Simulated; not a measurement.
# ε₂ of CuI: r²SCAN, PBE and LDA compared

Marshite (CuI), cubic, space group F4̄3m (No. 216), with a = 6.063 Å. The same cell was run with r²SCAN, PBE and LDA on 8 × 8 × 8 k-points, for independent particles. The plot shows ε₂.

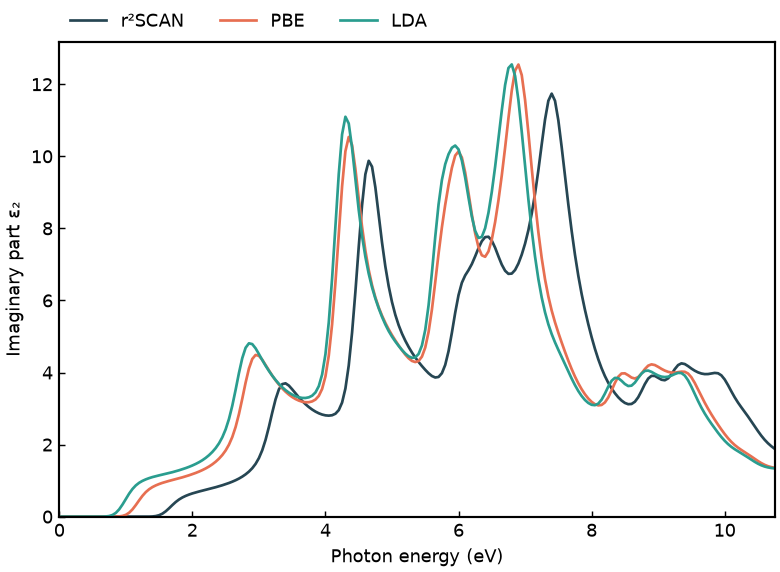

| functional | smallest vertical gap (eV) | ε∞ |
| --- | --- | --- |
| r²SCAN | 1.61 | 5.90 |
| PBE | 1.12 | 6.80 |
| LDA | 0.94 | 7.20 |

r²SCAN opens the widest vertical gap, 1.61 eV, 0.67 eV more than LDA, and has the lowest ε∞. Small bumps can be left over from the k-mesh. The attraction between electron and hole is left out; it would move strength to lower energies. Local fields are left out. These functionals as a rule give too small a gap, while the missing spin–orbit coupling, sizeable for I, as a rule widens it.

Unless a measurement is named, the values are calculated.

Measured cost of the runs behind these results (SCF and optical response, CuI, 2 atoms, k-mesh 6×6×6, dense mesh 8×8×8), all on 4 threads of Arm Neoverse V1, shared host:

| level | cutoff | wall time |
| --- | --- | --- |
| PBE | 420 eV | 14 s |
| LDA | 420 eV | 14 s |
| r2SCAN | 500 eV | 22 s |
